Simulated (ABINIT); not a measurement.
## Beyond one shot: SnS (Pnma)

Aim: iterate the self-energy on SnS (Pnma) and follow the gap from cycle to cycle.

Calculated with ABINIT 10.8.3; PBE and many-body steps on it, plane waves.

**Experimental background.**

- Gap 1.39 eV: fundamental direct gap E0 on the Gamma-X line (zigzag direction), approximate; spectroscopic ellipsometry; 27 K; bulk crystal (single crystal, temperature-gradient growth) (“Anisotropic Behavior of Excitons in Single Crystal alpha-SnS”, 2020, arxiv:2007.03449).

- Gap 1.3 eV: optical gap for polarisation along zigzag (a) direction, approximate; spectroscopic ellipsometry; 300 K; bulk crystal (single crystal, temperature-gradient growth) (“Anisotropic Behavior of Excitons in Single Crystal alpha-SnS”, 2020, arxiv:2007.03449).

- Gap 1.07 eV: experimental band gap of bulk SnS, quoted; ceramic (bulk SnS from earlier work) (quoted in “Enhanced Thermoelectric Performance of Tin(II) Sulfide Thin Films Prepared by Aerosol Assisted Chemical Vapor Deposition”, 2023, pmc:10131136).

- Gap 1.05 eV: indirect optical gap; diffuse reflectance UV-Vis spectroscopy; ceramic (sintered textured pellet) (“Topotactic anion-exchange in thermoelectric nanostructured layered tin chalcogenides with reduced selenium content”, 2018, pmc:5939836).

- Gap 1.09 eV: fundamental indirect gap at room temperature; optical absorption; 300 K; bulk crystal (exfoliated Bridgman single crystal) (“Linear dichroism of the optical properties of SnS and SnSe van der Waals crystals”, 2024, arxiv:2409.17412).

This is a selection; 5 further reports are not listed.

This is a report of a sequence of runs, with most program output left out.

### 1. Starting point

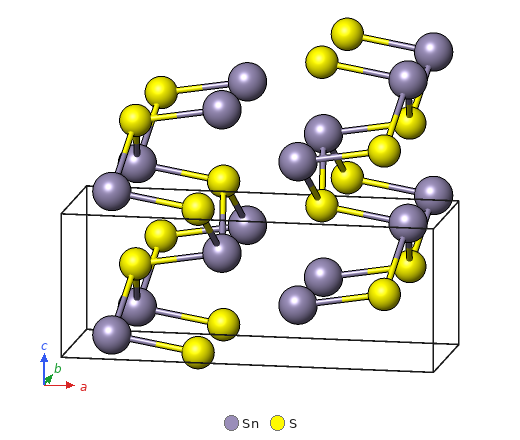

Start, viewed slightly off an axis; tin purple, sulfur yellow. 1×2×2 cells are drawn.

Coordinates:

```cif
data_structure
_symmetry_space_group_name_H-M 'Pnma'
_symmetry_Int_Tables_number 62
_cell_length_a 11.2000
_cell_length_b 3.9870
_cell_length_c 4.3340
_cell_angle_alpha 90.000
_cell_angle_beta 90.000
_cell_angle_gamma 90.000
_cell_volume 193.53
loop_
_atom_site_label
_atom_site_type_symbol
_atom_site_symmetry_multiplicity
_atom_site_Wyckoff_symbol
_atom_site_fract_x
_atom_site_fract_y
_atom_site_fract_z
_atom_site_occupancy
Sn1 Sn 4 c 0.11940 0.25000 0.11980 1
S1 S 4 c 0.85080 0.25000 0.47930 1
```

The cell and positions come from the Crystallography Open Database and are kept as given unless a step says otherwise.

### 2. Empty states on the mesh, 1×4×4 mesh, 257 bands

This step: ABINIT 10.8.3; DFT, PBE, plane waves, norm-conserving pseudopotentials.

The sums over transitions need many empty states on a uniform mesh; this step solves for them.

Input file run.abi:

```
acell 3*1.0 Angstrom
rprim 
  11.200000000000 0.000000000000 0.000000000000
  0.000000000000 3.987000000000 0.000000000000
  0.000000000000 0.000000000000 4.334000000000
ntypat 2
znucl 50 16
natom 8
typat 1 1 1 1 2 2 2 2
xred 
  0.119400000000 0.250000000000 0.119800000000
  0.380600000000 0.750000000000 0.619800000000
  0.619400000000 0.250000000000 0.380200000000
  0.880600000000 0.750000000000 0.880200000000
  0.850800000000 0.250000000000 0.479300000000
  0.649200000000 0.750000000000 0.979300000000
  0.350800000000 0.250000000000 0.020700000000
  0.149200000000 0.750000000000 0.520700000000
pp_dirpath "pseudos"
pseudos "Sn.upf, S.upf"
ecut 38
ngkpt 1 4 4
nshiftk 1
shiftk 0 0 0
kptopt 1
chksymbreak 0
iscf -2
irdden 1
istwfk *1
nband 257
nbdbuf 22
tolwfr 1e-09
nstep 60
prtvol 0
indata_prefix "in"
outdata_prefix "out"
tmpdata_prefix "tmp"
```

Started as:

```bash
OMP_NUM_THREADS=1 mpirun -n 24 abinit run.abi > log
```

Elapsed: 7.3 min, on 24 MPI ranks of Arm Neoverse N1, shared host; peak memory 2.5 GiB; 2.9 h of CPU time.

This step gave:

| Item | Value |
| --- | --- |
| gap | 1.028 eV |
| k of the valence top | 0, 0, 0.5 |
| k of the conduction bottom | 0, 0, 0 |
| least direct gap | 1.418 eV |
| k points computed | 9 |
| lowest point of the top converged band, above the valence top | 45.75 eV |

On this mesh the gap is 1.028 eV.

The density comes from a self-consistent run that is not shown.

### 3. Screening, 1×4×4 mesh, 235 bands, screening to 106.1 eV

The RPA dielectric matrix is built and inverted for each q.

This step: RPA screening on PBE, plane waves, norm-conserving pseudopotentials.

run.abi: that of step 2 with these lines changed.

```diff
@@ -26,10 +26,11 @@
 chksymbreak 0
-iscf -2
-irdden 1
 istwfk *1
-nband 257
-nbdbuf 22
-tolwfr 1e-09
-nstep 60
-prtvol 0
+occopt 1
+irdwfk 1
+optdriver 3
+nband 235
+ecuteps 3.9
+inclvkb 2
+awtr 1
+symchi 1
 indata_prefix "in"
```

Elapsed: 8 min, on 24 MPI ranks; peak memory 22 GiB.

This step gave:

| Quantity | Value |
| --- | --- |
| ε∞ with local fields, on this mesh, along the program's q direction | 13.15 |
| the same without local fields | 15.04 |
| plasma frequency | 28.25 eV |
| plane waves in the screening matrix | 487 |

Local fields lower ε∞ by 13 %. On a Γ-centred mesh this coarse the value itself is usually too large, while a short band sum pulls it down.

### 4. G0W0

The self-energy is evaluated for the states that the input lists, and the levels follow from it, in one-shot runs by the linearised quasiparticle equation.

This step: G0W0 on PBE, plane waves, norm-conserving pseudopotentials.

run.abi: that of step 3 with these lines changed.

```diff
@@ -29,8 +29,19 @@
 irdwfk 1
-optdriver 3
+optdriver 4
 nband 235
+gwcalctyp 0
+ecutsigx 38
+symsigma 1
+nkptgw 3
+kptgw 
+  0.0000000000 0.0000000000 0.5000000000
+  0.0000000000 0.0000000000 0.0000000000
+  0.0000000000 0.2500000000 0.0000000000
+bdgw 
+  55 58
+  55 58
+  55 58
 ecuteps 3.9
-inclvkb 2
-awtr 1
-symchi 1
+irdscr 1
+ppmodel 1
 indata_prefix "in"
```

Wall time 50 s (24 MPI ranks); peak memory 12 GiB; 20 min of CPU time.

This step gave:

- G0W0 gap on the points computed: 1.326 eV
- starting gap on the mesh: 1.028 eV
- k of the valence top: 0, 0, 0.5
- k of the conduction bottom: 0, 0, 0
- Z at the valence top: 0.787
- Z at the conduction bottom: 0.8
- least direct G0W0 gap on the computed points: 1.701 eV

The gap on the mesh goes from 1.03 eV to 1.33 eV, a correction of +0.30 eV.

### 5. evGW0, cycle 1

This step: evGW0 on PBE, plane waves, norm-conserving pseudopotentials.

run.abi: that of step 4 with these lines changed.

```diff
@@ -31,14 +31,26 @@
 nband 235
-gwcalctyp 0
+gwcalctyp 10
 ecutsigx 38
 symsigma 1
-nkptgw 3
+nkptgw 9
 kptgw 
-  0.0000000000 0.0000000000 0.5000000000
   0.0000000000 0.0000000000 0.0000000000
   0.0000000000 0.2500000000 0.0000000000
+  0.0000000000 0.5000000000 0.0000000000
+  0.0000000000 0.0000000000 0.2500000000
+  0.0000000000 0.2500000000 0.2500000000
+  0.0000000000 0.5000000000 0.2500000000
+  0.0000000000 0.0000000000 0.5000000000
+  0.0000000000 0.2500000000 0.5000000000
+  0.0000000000 0.5000000000 0.5000000000
 bdgw 
-  55 58
-  55 58
-  55 58
+  41 64
+  41 64
+  41 64
+  41 64
+  41 64
+  41 64
+  41 64
+  41 64
+  41 64
 ecuteps 3.9
```

Run time: 13 min. Hardware: 24 MPI ranks; peak memory 40 GiB; 5.2 h of CPU time.

Numbers from this step:

```yaml
quasiparticle_gap_on_the_mesh: 1.400 eV
gap_of_the_density_functional_on_the_mesh: 1.028 eV
k_of_the_valence_top: 0, 0, 0.5
k_of_the_conduction_bottom: 0, 0, 0
z_at_the_valence_top: 0.787
z_at_the_conduction_bottom: 0.8
least_direct_quasiparticle_gap_on_the_computed_points: 1.774 eV
```

Against G0W0 in ABINIT (1×4×4 mesh, 235 bands, screening to 106.1 eV, Godby-Needs plasmon pole), the gap moves by +0.074 eV. This first cycle still uses the starting levels; it takes the full correction, at all points of the mesh, and its linearised value is 1.326 eV.

### 6. evGW0, cycle 2

The corrected levels of the last cycle go back in.

run.abi: that of step 5 with these lines changed.

```diff
@@ -58,2 +58,3 @@
 ppmodel 1
+irdqps 1
 indata_prefix "in"
```

Wall time 12 min (24 MPI ranks); peak memory 40 GiB; 4.9 h of CPU time.

Numbers from this step:

* quasiparticle gap on the mesh: 1.362 eV
* gap of the density functional on the mesh: 1.028 eV
* k of the valence top: 0, 0, 0.5
* k of the conduction bottom: 0, 0, 0
* least direct quasiparticle gap on the computed points: 1.739 eV

Against the cycle before, the gap moves by −0.038 eV.

### 7. evGW0, cycle 3

run.abi is that of step 6.

Elapsed: 12 min, on 24 MPI ranks; peak memory 40 GiB; 4.7 h of CPU time.

This step gave:

- quasiparticle gap on the mesh: 1.366 eV
- gap of the density functional on the mesh: 1.028 eV
- k of the valence top: 0, 0, 0.5
- k of the conduction bottom: 0, 0, 0
- least direct quasiparticle gap on the computed points: 1.741 eV

Against the cycle before, the gap moves by +0.004 eV.

### 8. Screening, 1×4×4 mesh, 235 bands, screening to 106.1 eV

This step: RPA screening on PBE, plane waves, norm-conserving pseudopotentials.

Input file run.abi:

```
acell 3*1.0 Angstrom
rprim 
  11.200000000000 0.000000000000 0.000000000000
  0.000000000000 3.987000000000 0.000000000000
  0.000000000000 0.000000000000 4.334000000000
ntypat 2
znucl 50 16
natom 8
typat 1 1 1 1 2 2 2 2
xred 
  0.119400000000 0.250000000000 0.119800000000
  0.380600000000 0.750000000000 0.619800000000
  0.619400000000 0.250000000000 0.380200000000
  0.880600000000 0.750000000000 0.880200000000
  0.850800000000 0.250000000000 0.479300000000
  0.649200000000 0.750000000000 0.979300000000
  0.350800000000 0.250000000000 0.020700000000
  0.149200000000 0.750000000000 0.520700000000
pp_dirpath "pseudos"
pseudos "Sn.upf, S.upf"
ecut 38
ngkpt 1 4 4
nshiftk 1
shiftk 0 0 0
kptopt 1
chksymbreak 0
istwfk *1
occopt 1
irdwfk 1
optdriver 3
nband 235
ecuteps 3.9
inclvkb 2
awtr 1
symchi 1
gwcalctyp 10
mbpt_sciss 0.513 eV
nqptdm 1
qptdm 
  0 0 0
indata_prefix "in"
outdata_prefix "out"
tmpdata_prefix "tmp"
```

It took 2.7 min on 24 MPI ranks; peak memory 22 GiB; 65 min of CPU time.

Numbers from this step:

- ε∞ with local fields, on this mesh, along the program's q direction: 11.44
- the same without local fields: 12.95
- plasma frequency: 28.25 eV
- plane waves in the screening matrix: 487

This screening uses the functional's bands under a rigid shift, the mean opening of the cycle before.

### 9. Screening, 1×4×4 mesh, 235 bands, screening to 106.1 eV

This step: RPA screening on PBE from quasiparticle energies, plane waves, norm-conserving pseudopotentials.

run.abi: that of step 8 with these lines changed.

```diff
@@ -35,7 +35,14 @@
 symchi 1
+irdqps 1
 gwcalctyp 10
-mbpt_sciss 0.513 eV
-nqptdm 1
+nqptdm 8
 qptdm 
-  0 0 0
+  0.0000000000 0.2500000000 0.0000000000
+  0.0000000000 0.5000000000 0.0000000000
+  0.0000000000 0.0000000000 0.2500000000
+  0.0000000000 0.2500000000 0.2500000000
+  0.0000000000 0.5000000000 0.2500000000
+  0.0000000000 0.0000000000 0.5000000000
+  0.0000000000 0.2500000000 0.5000000000
+  0.0000000000 0.5000000000 0.5000000000
 indata_prefix "in"
```

Input file mrgscr.stdin:

```
2
merged
q0_SCR
out_SCR
1
```

Started as:

```bash
OMP_NUM_THREADS=1 mpirun -n 24 abinit run.abi > log; mrgscr < mrgscr.stdin
```

Wall time 4.4 min (24 MPI ranks); peak memory 20 GiB.

This step gave:

```
plasma frequency                    : 28.25 eV
plane waves in the screening matrix : 487
```

This screening reads the quasiparticle levels of the cycle before.

### 10. evGW, cycle 1

This step: evGW on PBE, plane waves, norm-conserving pseudopotentials.

run.abi: that of step 9 with these lines changed.

```diff
@@ -29,12 +29,10 @@
 irdwfk 1
-optdriver 3
+optdriver 4
 nband 235
-ecuteps 3.9
-inclvkb 2
-awtr 1
-symchi 1
-irdqps 1
 gwcalctyp 10
-nqptdm 8
-qptdm 
+ecutsigx 38
+symsigma 1
+nkptgw 9
+kptgw 
+  0.0000000000 0.0000000000 0.0000000000
   0.0000000000 0.2500000000 0.0000000000
@@ -47,2 +45,16 @@
   0.0000000000 0.5000000000 0.5000000000
+bdgw 
+  41 64
+  41 64
+  41 64
+  41 64
+  41 64
+  41 64
+  41 64
+  41 64
+  41 64
+ecuteps 3.9
+irdscr 1
+ppmodel 1
+irdqps 1
 indata_prefix "in"
```

Started as:

```bash
OMP_NUM_THREADS=1 mpirun -n 24 abinit run.abi > log
```

Elapsed: 11 min, on 24 MPI ranks; peak memory 40 GiB; 4.5 h of CPU time.

Numbers from this step:

| Quantity | Value |
| --- | --- |
| quasiparticle gap on the mesh | 1.437 eV |
| gap of the density functional on the mesh | 1.028 eV |
| k of the valence top | 0, 0, 0.5 |
| k of the conduction bottom | 0, 0, 0 |
| least direct quasiparticle gap on the computed points | 1.815 eV |

Against G0W0 in ABINIT (1×4×4 mesh, 235 bands, screening to 106.1 eV, Godby-Needs plasmon pole), the gap moves by +0.111 eV.

### 11. Screening, 1×4×4 mesh, 235 bands, screening to 106.1 eV

This step: RPA screening on PBE, plane waves, norm-conserving pseudopotentials.

Input file run.abi:

```
acell 3*1.0 Angstrom
rprim 
  11.200000000000 0.000000000000 0.000000000000
  0.000000000000 3.987000000000 0.000000000000
  0.000000000000 0.000000000000 4.334000000000
ntypat 2
znucl 50 16
natom 8
typat 1 1 1 1 2 2 2 2
xred 
  0.119400000000 0.250000000000 0.119800000000
  0.380600000000 0.750000000000 0.619800000000
  0.619400000000 0.250000000000 0.380200000000
  0.880600000000 0.750000000000 0.880200000000
  0.850800000000 0.250000000000 0.479300000000
  0.649200000000 0.750000000000 0.979300000000
  0.350800000000 0.250000000000 0.020700000000
  0.149200000000 0.750000000000 0.520700000000
pp_dirpath "pseudos"
pseudos "Sn.upf, S.upf"
ecut 38
ngkpt 1 4 4
nshiftk 1
shiftk 0 0 0
kptopt 1
chksymbreak 0
istwfk *1
occopt 1
irdwfk 1
optdriver 3
nband 235
ecuteps 3.9
inclvkb 2
awtr 1
symchi 1
gwcalctyp 10
mbpt_sciss 0.594 eV
nqptdm 1
qptdm 
  0 0 0
indata_prefix "in"
outdata_prefix "out"
tmpdata_prefix "tmp"
```

The job ended after 3 min (24 MPI ranks; peak memory 22 GiB; 73 min of CPU time).

This step gave:

```
ε∞ with local fields, on this mesh, along the program's q direction : 11.22
the same without local fields                                       : 12.68
plasma frequency                                                    : 28.25 eV
plane waves in the screening matrix                                 : 487
```

This screening uses the functional's bands under a rigid shift, the mean opening of the cycle before.

### 12. Screening, 1×4×4 mesh, 235 bands, screening to 106.1 eV

This step: RPA screening on PBE from quasiparticle energies, plane waves, norm-conserving pseudopotentials.

run.abi: that of step 11 with these lines changed.

```diff
@@ -35,7 +35,14 @@
 symchi 1
+irdqps 1
 gwcalctyp 10
-mbpt_sciss 0.594 eV
-nqptdm 1
+nqptdm 8
 qptdm 
-  0 0 0
+  0.0000000000 0.2500000000 0.0000000000
+  0.0000000000 0.5000000000 0.0000000000
+  0.0000000000 0.0000000000 0.2500000000
+  0.0000000000 0.2500000000 0.2500000000
+  0.0000000000 0.5000000000 0.2500000000
+  0.0000000000 0.0000000000 0.5000000000
+  0.0000000000 0.2500000000 0.5000000000
+  0.0000000000 0.5000000000 0.5000000000
 indata_prefix "in"
```

mrgscr.stdin is that of step 9.

Started as:

```bash
OMP_NUM_THREADS=1 mpirun -n 24 abinit run.abi > log; mrgscr < mrgscr.stdin
```

The job ended after 5.7 min (24 MPI ranks; peak memory 20 GiB).

Numbers from this step:

- plasma frequency: 28.25 eV
- plane waves in the screening matrix: 487

This screening reads the quasiparticle levels of the cycle before.

### 13. evGW, cycle 2

This step: evGW on PBE, plane waves, norm-conserving pseudopotentials.

run.abi: that of step 12 with these lines changed.

```diff
@@ -29,12 +29,10 @@
 irdwfk 1
-optdriver 3
+optdriver 4
 nband 235
-ecuteps 3.9
-inclvkb 2
-awtr 1
-symchi 1
-irdqps 1
 gwcalctyp 10
-nqptdm 8
-qptdm 
+ecutsigx 38
+symsigma 1
+nkptgw 9
+kptgw 
+  0.0000000000 0.0000000000 0.0000000000
   0.0000000000 0.2500000000 0.0000000000
@@ -47,2 +45,16 @@
   0.0000000000 0.5000000000 0.5000000000
+bdgw 
+  41 64
+  41 64
+  41 64
+  41 64
+  41 64
+  41 64
+  41 64
+  41 64
+  41 64
+ecuteps 3.9
+irdscr 1
+ppmodel 1
+irdqps 1
 indata_prefix "in"
```

Started as:

```bash
OMP_NUM_THREADS=1 mpirun -n 24 abinit run.abi > log
```

It took 12 min on 24 MPI ranks; peak memory 40 GiB.

Numbers from this step:

```
quasiparticle gap on the mesh                         : 1.439 eV
gap of the density functional on the mesh             : 1.028 eV
k of the valence top                                  : 0, 0, 0.5
k of the conduction bottom                            : 0, 0, 0
least direct quasiparticle gap on the computed points : 1.817 eV
```

Against the cycle before, the gap moves by +0.002 eV.

### 14. Side by side

Times are wall times on 24 MPI ranks of Arm Neoverse N1, shared host, good to a factor of about two. A run's time includes the screening step that it read.

```
           run   mesh  bands  screening cutoff (eV)  DFT gap (eV)  gap on the mesh (eV)  direct (eV)  ε∞ used     time
          G0W0  1×4×4    235                  106.1         1.028                 1.326        1.701    13.15  8.8 min
evGW0, cycle 1  1×4×4    235                  106.1         1.028                 1.400        1.774    13.15   21 min
evGW0, cycle 2  1×4×4    235                  106.1         1.028                 1.362        1.739    13.15   20 min
evGW0, cycle 3  1×4×4    235                  106.1         1.028                 1.366        1.741    13.15   20 min
 evGW, cycle 1  1×4×4    235                  106.1         1.028                 1.437        1.815    11.44   18 min
 evGW, cycle 2  1×4×4    235                  106.1         1.028                 1.439        1.817    11.22   21 min
```

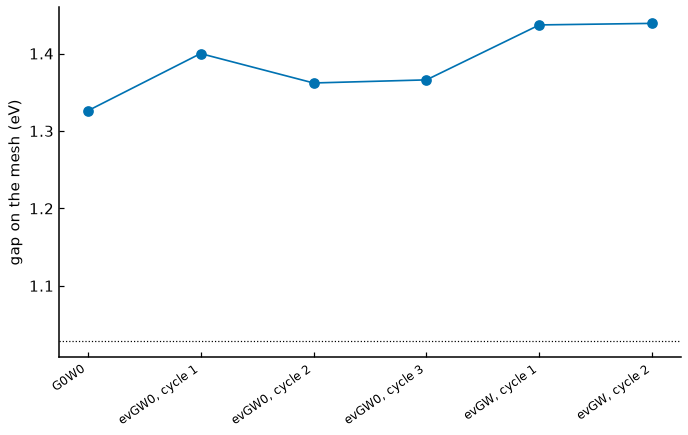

The gap through the cycles; the dotted line is the starting gap.

### 15. Outcome

```
G0W0           : 1.326 eV
evGW0, cycle 1 : 1.400 eV
evGW0, cycle 2 : 1.362 eV
evGW0, cycle 3 : 1.366 eV
evGW, cycle 1  : 1.437 eV
evGW, cycle 2  : 1.439 eV
known limits   : not at the basis limit; no spin-orbit coupling; coarse k mesh
```

In words: Only the bands that the input lists are updated; the others, empty or deep, keep the functional's energies or take a rigid shift. The evGW loop starts from the last levels of evGW0, so its cycles and time come on top of those. evGW0 ends at 1.37 eV, +0.04 eV from G0W0, after 3 cycles that took 37 min beside the first screening; the last moved the gap by 0.004 eV. evGW ends at 1.44 eV, +0.11 eV from G0W0, after 2 cycles that took 39 min beside the first screening; the last moved the gap by 0.002 eV. The first cycle of evGW0 takes the full correction, without the factor Z, so it overshoots the one-shot value. Against experiment, by evGW, cycle 2: the direct gap of 1.82 eV lies +0.43 eV from the measured 1.39 eV (direct, 27 K, 2020); the direct gap of 1.82 eV lies +0.52 eV from the measured 1.3 eV (direct, 300 K, 2020); the gap of 1.44 eV lies +0.37 eV from the measured 1.07 eV (kind not stated, quoted 2023); the gap of 1.44 eV lies +0.39 eV from the measured 1.05 eV (indirect, 2018); the gap of 1.44 eV lies +0.35 eV from the measured 1.09 eV (indirect, 300 K, 2024). An exciton line or allowed optical edge lies below the quasiparticle gap by the binding energy; a forbidden edge can push the onset above it. These are gaps on the mesh, at modest bands and cutoff. The calculation has static nuclei and no excitons; a measured gap holds zero-point and thermal motion, which mostly lowers it. Bands and cutoff are finite, so the gap is not at the basis limit. The miss can reach some tenths of an eV and take either sign; the mesh is an error of its own. A denser mesh or path gives a starting gap of 0.84 eV: the GW mesh misses a band edge, so its gaps are not the fundamental one. The 1×4×4 mesh is coarse for this cell, which bears on the long-range parts of exchange and screening. In the updated screening the q = 0 part is built from Kohn-Sham bands under a rigid shift, the other q from the quasiparticle levels. The many-body steps are scalar-relativistic: spin-orbit coupling is not in them.

[Paths, hosts, dates, memory and timing lines, banners, echoed tables and standing remarks are left out of the program output.]

[Logs are printed without paths, hosts, clocks, repeated set-up lines and the standing remarks that a program may print on its own settings, such as how far it seeks lower states.]

[Runs of the session that timed out or met a known fault of the program may be left out.]

[Hosts, paths, dates, database ids (printed as entryN), source tags and the programs' standing remarks are cut or masked in the printed files.]

[G0W0 gaps are taken among the corrected bands and points alone; a level outside them can change the order at an edge.]

[Where the unnamed code stands beside ABINIT at settings called matched, ABINIT's density can come from a denser mesh and the files from another edition; pairs whose starting gaps differed by over 0.03 eV were left out, so agreement reads better than it is.]
